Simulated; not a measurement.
# How GaP absorbs and reflects light

What colour and refractive index does GaP have at this level of theory?

Calculated with an electronic-structure code; DFT, PBE, plane-wave PAW, default files, scalar-relativistic, independent-particle optical response without local fields.

### 1. The starting structure

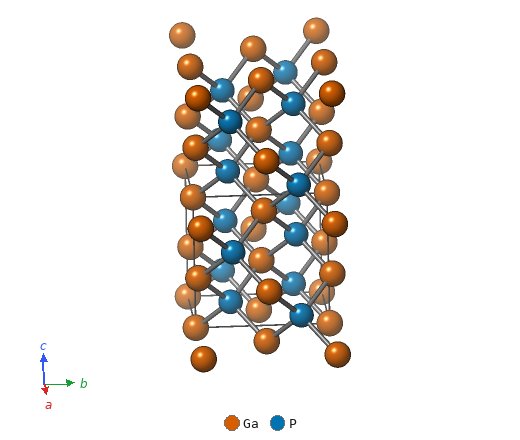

The starting structure, seen slightly off an axis (gallium orange, phosphorus blue). 2×1×2 cells are drawn. This picture shows the conventional cell, with its axes. Bonds to atoms that aren't drawn are left out. Some periodic images of atoms are drawn too.

### 2. Ground state and bands

First the ground state: is it a metal or has it a gap?

This step: DFT, PBE, plane-wave PAW, default files, scalar-relativistic, ground state.

input.yaml

```yaml
crystal:
  lattice:
    - [0.0, 2.72525, 2.72525]
    - [2.72525, 0.0, 2.72525]
    - [2.72525, 2.72525, 0.0]
  atoms:
    - { symbol: Ga, position: [0.0, 0.0, 0.0] }
    - { symbol: P, position: [0.75, 0.75, 0.75] }
kpoints:
  mp_grid: { grid: [7, 7, 7] }
  band_path:
    path:
      - [[0.0, 0.0, 0.0], [0.5, 0.0, 0.5], [0.5, 0.25, 0.75], [0.375, 0.375, 0.75], [0.0, 0.0, 0.0], [0.5, 0.5, 0.5], [0.625, 0.25, 0.625], [0.5, 0.25, 0.75], [0.5, 0.5, 0.5], [0.375, 0.375, 0.75]]
      - [[0.625, 0.25, 0.625], [0.5, 0.0, 0.5]]
    npoints: 7
scf:
  occupations: { method: fermi_dirac, width: 0.05 }
  n_extra_bands: 6
hamiltonian:
  xc: pbe
  pseudopotentials: { kind: paw }
output:
  forces: true
  stress: true
  populations: true
  write_bands: true
  write_density: true
  write_potential: true
  elf: true
  volumetric_format: npy
```

On the command line:

```console
> dft run input.yaml --threads 4 --pin off --max-ram 8192MiB --backend cpu --events-out ev --progress --plain --runs-dir out
```

Numbers of over 12 decimals in the logs are rounded to 6 here.

What it wrote:

```text
scf.n_extra_bands = 6 over 9 filled bands (N_el = 18.0): the run solves 15 bands
Engine: dft, aarch64-unknown-linux-gnu
Pseudopotentials: kind: paw
Pseudopotential: Ga, paw, valence charge 13, recommended cutoff 420 eV (normal), Ga.paw
Pseudopotential: P, paw, valence charge 5, recommended cutoff 420 eV (normal), P.paw
Functional definition: PBE
  parameter kappa = 0.804
  parameter beta = 0.066725
  exchange = pbe_x(kappa = kappa, mu = beta*pi^2/3)
  correlation = pbe_c(beta = beta)
Crystal: 2 atoms, lattice volume = 40.481 Å³
Basis set: ecut = 420 eV, 749 PW (Γ), exchange–correlation on 54×54×54 points (8 copies of the dense FFT grid, shifted against one another)
Bands: 15, of which v1, the nominal top of the filled ones, is band 9 counted from 1 (8 counted from 0)
Symmetry: 24 space group operations
Space group: F-43m (ITA 216), of the structure as read, at distance tolerance 3.4e-5 Å
k-points: 20 of 343 (time reversal used)
Non-local potential: Ga, projectors of the file, l = 0: 2, l = 1: 2, l = 2: 3, l = 3: 1
Non-local potential: P, projectors of the file, l = 0: 2, l = 1: 2, l = 2: 2
PAW form: soft (Blöchl's): semilocal exchange-correlation on the pseudo side does not see the compensation charge
PAW one-centre angular grid: Ga, 590 points (default); XC on 64 Gauss nodes
PAW one-centre angular grid: P, 110 points (default); XC on 64 Gauss nodes
Initial density: superposition of atomic densities (neutral atoms: chi_scale 0, normalization atom), corrected by the library's trained network
Initial wavefunctions: pseudopotential atomic-orbital guess
Functional: x = pbe(κ = 0.804, μ = 0.219515), c = pbe(β = 0.066725)
SCF iter   1: F=—  HF=-4539.545081 eV  |F-HF|=—  |Δ(HF+E_count)|=         —  Δρ=1.90e-3  dr2=1.48e-3  ethr=1.77e-3  ⟨swp⟩=6.2  Hψ=1904  notcnv=0  defer=1
preconditioner: auto → none  [insulator: Δε(μ)=1.580 eV  Ē_g=17.205 eV  σ=0.050 eV  W_gap=1.00  n_scr=14 (ndim 8)  ℏωp=24.8 eV  f_vac=0.011  D(μ)=0.00/eV (n_scr^D=0)  ε∞_Penn≈3.1]
SCF iter   2: F=—  HF=-4539.544647 eV  |F-HF|=—  |Δ(HF+E_count)|=   4.35e-4  Δρ=1.82e-3  dr2=8.53e-4  ethr=8.20e-6  ⟨swp⟩=2.2  Hψ=682  notcnv=0  defer=18
SCF iter   3: F=—  HF=-4539.544192 eV  |F-HF|=—  |Δ(HF+E_count)|=   4.55e-4  Δρ=7.51e-4  dr2=1.45e-4  ethr=4.74e-6  ⟨swp⟩=2.0  Hψ=380  notcnv=0  defer=18
SCF iter   4: F=—  HF=-4539.544225 eV  |F-HF|=—  |Δ(HF+E_count)|=   3.36e-5  Δρ=3.43e-4  dr2=2.42e-5  ethr=8.04e-7  ⟨swp⟩=2.0  Hψ=454  notcnv=0  defer=18
SCF iter   5: F=—  HF=-4539.544218 eV  |F-HF|=—  |Δ(HF+E_count)|=   7.13e-6  Δρ=9.95e-5  dr2=3.08e-6  ethr=1.34e-7  ⟨swp⟩=2.0  Hψ=425  notcnv=0  defer=18
SCF iter   6: F=—  HF=-4539.544218 eV  |F-HF|=—  |Δ(HF+E_count)|=   3.53e-7  Δρ=6.25e-5  dr2=7.88e-7  ethr=1.71e-8  ⟨swp⟩=3.0  Hψ=466  notcnv=0  defer=18
SCF iter   7: F=-4539.544218 eV  HF=-4539.544218 eV  |F-HF|=5.60e-8  |Δ(HF+E_count)|=   2.82e-7  Δρ=1.56e-5  dr2=4.63e-8  ethr=5.56e-10  ⟨swp⟩=12.7  Hψ=2370  notcnv=0
SCF 1 converged in 7 iterations: F = -4539.544218 eV  dr2 = 4.63e-8
  greatest PAW one-centre occupation: 0.994 electrons in one spin orbital (limit 2), on the Ga atom at site 0 (counted from 0), in its partial waves of l = 2
NSCF: frozen V_eff on 72 k-points
SCF converged after 7 iterations
Free energy (F): -4539.544218 eV
Harris-Foulkes:  -4539.544218 eV  (|F-HF|=5.60e-8)
Internal energy: -4539.544218 eV  (E = F + TS)
E sigma→0 (E₀):  -4539.544218 eV
Fermi energy:    7.863518 eV
--- Per-component energies (eV) ---
  E_band       = -58.210627
  E_kinetic    = 186.331562
  E_local      = -2200.483588  (includes V_loc(G=0)·N_el)
  E_nonlocal   = 458.841736
  E_hartree    = 1017.572025
  E_xc         = -130.787491
  E_vxc        = -119.040424  (∫ρ·V_xc dr)
  E_paw        = -2558.373414  (= ΣΔE_a)
  E_vpaw       = -418.991132  (= ΣTr[D̂ρ^β])
  E_aug_tail   = -0.000104  (compensation charges beyond the density's cutoff)
  E_ewald      = -1312.644944
  E_smearing   = -0.000000  (= −TS)
  E_closure    = 0.000000  (closes the sum)
  Σ components = -4539.544218   (vs F -4539.544218, Δ=0.00e0)
--- Forces (eV/Å), atoms counted from 1 ---
  atom   1  Ga    -0.00000000     0.00000000    -0.00000000
  atom   2  P      0.00000000     0.00000000     0.00000000
  max |Σ_I F_I| component: 3.01e-17 eV/Å
--- Stress (GPa, compression-positive) ---
        2.509852      -0.000000      -0.000000
       -0.000000       2.509852       0.000000
        0.000000       0.000000       2.509852
  P = ⅓ Tr σ = 2.5099 GPa (25.099 kbar)
--- Band table (eV; the first three rows and the last of 20) ---
  k-point 0: bands = [... 5 lower, -5.4049, 7.0878, 7.0878, 7.0878, 8.9157, 10.9716, 10.9716, 10.9716, ... 2 higher]
  k-point 1: bands = [... 5 lower, -5.1415, 5.1360, 6.7992, 6.7992, 9.5383, 11.4059, 11.4059, 11.7779, ... 2 higher]
  k-point 2: bands = [... 5 lower, -4.4115, 2.6147, 6.3116, 6.3116, 9.1262, 11.8835, 11.8835, 14.0040, ... 2 higher]
  k-point 19: bands = [... 5 lower, -2.4563, 0.6014, 3.2078, 4.2913, 10.6250, 12.4021, 13.4390, 14.1338, ... 2 higher]
--- Löwdin populations: 2 sites ---
  site symbol       q [e]
     0     Ga     12.9488
     1      P      5.0004
  spilling = 0.002822 (of n_electrons = 18.000000)
```

Wall time 1.4 s (4 threads of Arm Neoverse V2, shared host); peak memory 0.31 GiB.

Read-outs, printed or worked out from the files:

```
free energy                  : -4539.5442 eV
Fermi energy                 : 7.864 eV
gap by band count            : 1.591 eV
electrons                    : 18
symmetry operations          : 24
pressure                     : 2.510 GPa
volume                       : 40.48 Å³
gap on the path              : 1.591 eV
least direct gap on the path : 1.828 eV
```

There is a gap, 1.59 eV on the path, so no carriers' term is needed. The cell is left with a pressure of 2.5 GPa, as it stands unrelaxed at this level.

Electronic bands along the path, in eV, zero at the Fermi level; v1 is the highest filled band, c1 the lowest empty one:

```csv
point,v4,v3,v2,v1,c1,c2,c3,c4
Γ,-13.27,-0.78,-0.78,-0.78,1.05,3.11,3.11,3.11
X,-10.30,-7.53,-3.46,-3.46,0.88,1.05,9.80,9.80
W,-10.21,-7.33,-4.35,-4.20,3.92,4.09,5.33,5.37
K,-10.34,-7.32,-4.71,-3.03,1.41,4.02,7.45,7.48
Γ,-13.27,-0.78,-0.78,-0.78,1.05,3.11,3.11,3.11
L,-11.20,-7.41,-1.89,-1.89,0.90,3.94,3.94,7.50
U,-10.34,-7.32,-4.71,-3.03,1.41,4.02,7.45,7.48
W,-10.21,-7.33,-4.35,-4.20,3.92,4.09,5.33,5.37
L,-11.20,-7.41,-1.89,-1.89,0.90,3.94,3.94,7.50
K,-10.34,-7.32,-4.71,-3.03,1.41,4.02,7.45,7.48
jump to U,-10.34,-7.32,-4.71,-3.03,1.41,4.02,7.45,7.48
X,-10.30,-7.53,-3.46,-3.46,0.88,1.05,9.80,9.80
```

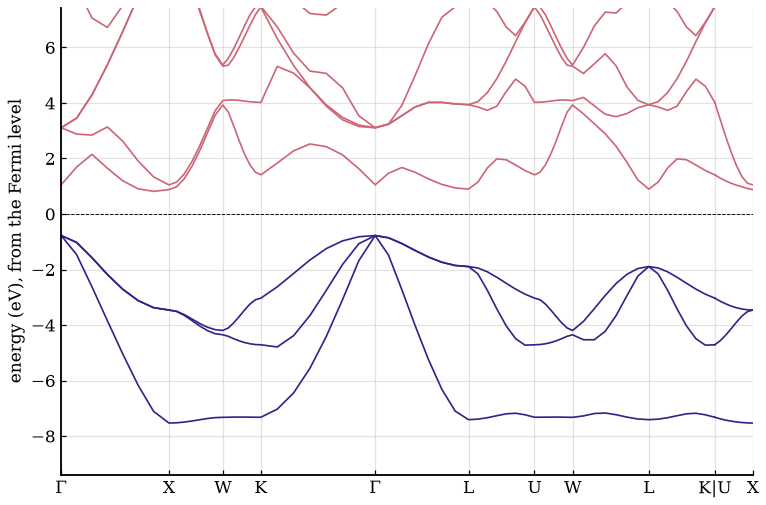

Electronic bands along the path; lines of filled and empty bands in two colours.

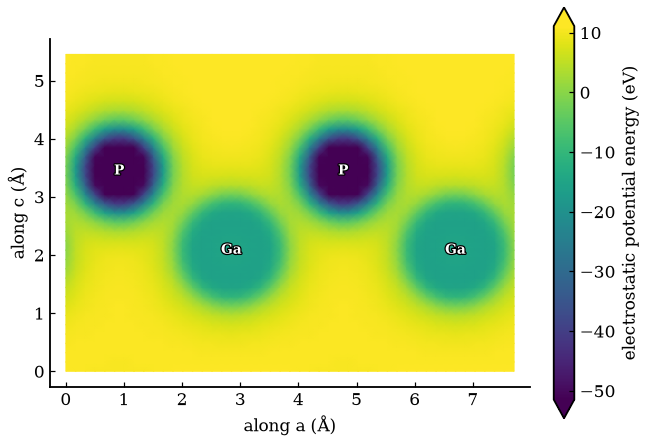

Electrostatic potential energy in the ac plane of a cell with a along [110], b along [-110] and c along [001] of the cube at fractional y = 0.000, with atoms of Ga and P within 0.2 Å of it. With pseudopotentials it is smooth inside the atoms' cores, unlike the true potential. The map starts off the cell's origin, so that atoms lie inside it.

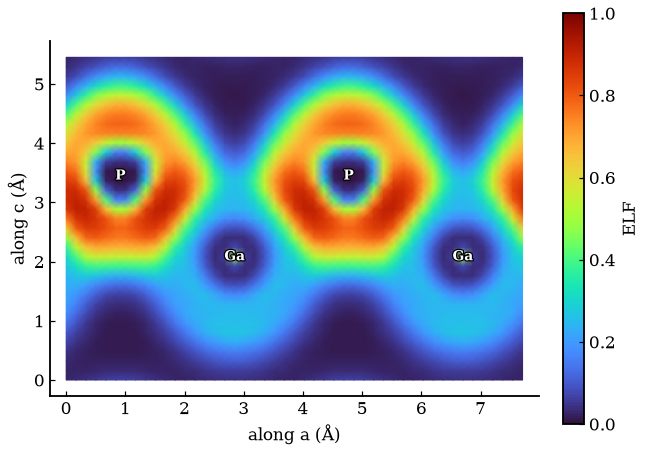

ELF in the ac plane of a cell with a along [110], b along [-110] and c along [001] of the cube at fractional y = 0.000, with atoms of Ga and P within 0.2 Å of it. It is the smooth field of the valence electrons, not physical close to the nuclei. The map starts off the cell's origin, so that atoms lie inside it.

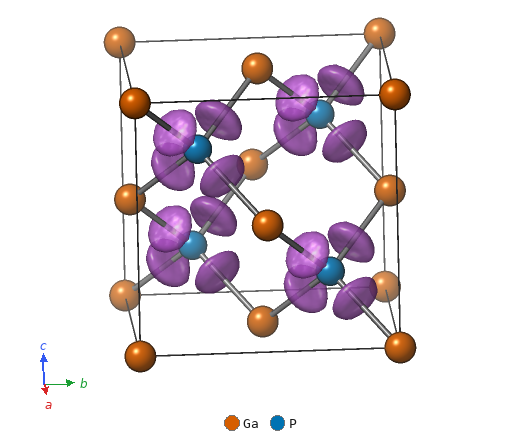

Surface of ELF = 0.83. Bonds to atoms that aren't drawn are left out.

(Continued in part 2 of 2.)

[Logs are printed without paths, hosts, clocks, repeated set-up lines and the standing remarks that a program may print on its own settings, such as how far it seeks lower states.]

[Hosts, paths, dates, database ids (printed as entryN), source tags and the programs' standing remarks are cut or masked in the printed files.]
